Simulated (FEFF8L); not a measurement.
# Fine structure above the Fe K edge of FeGe₂

FeGe₂ in the tetragonal space group I4/mcm; a = 5.919 Å and c = 4.903 Å. The EXAFS of the Fe atoms was computed with FEFF from the structure: scattering paths within 5.1 Å, amplitude factor 1. Left: the oscillations, weighted by k². Right: the size of their Fourier transform over k from 3 to 14.5 1/Å. Ticks at the foot mark the neighbours' distances.

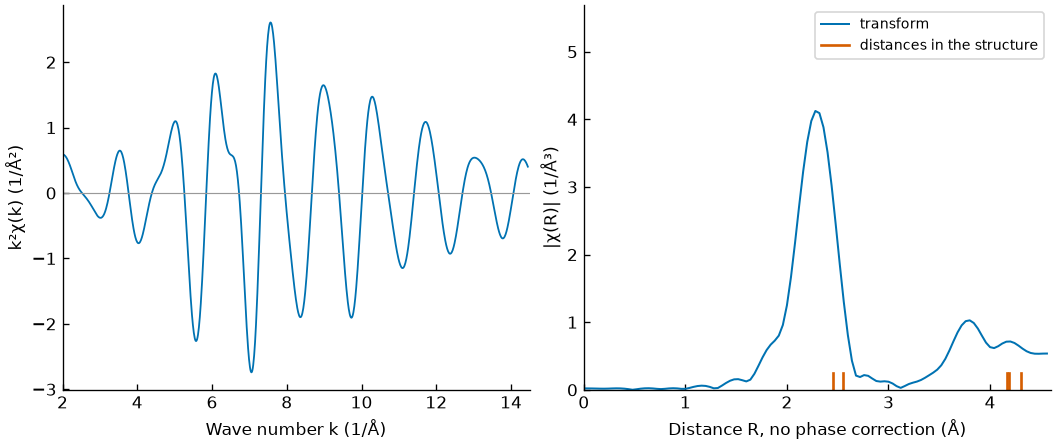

The transform's highest peak stands at 2.29 Å, 0.24 Å short of the nearest shell (two Fe at 2.45 Å and eight Ge at 2.55 Å): without a phase correction peaks appear at too small a distance. Farther out follow eight Ge at 4.17 Å, four Fe at 4.19 Å and eight Ge at 4.31 Å. The curves are for 150 K; the thermal damping follows a Debye model with 310 K, an assumed value. One Debye temperature serves for all pairs, so stiff bonds are damped too much and soft ones too little. The cell is a computed one, so distances may differ a little from measured ones.

Cost of the run (FEFF8L, EXAFS paths, FeGe2, core hole full): 20 s of wall time on 1 thread of Arm Neoverse V1, shared host.
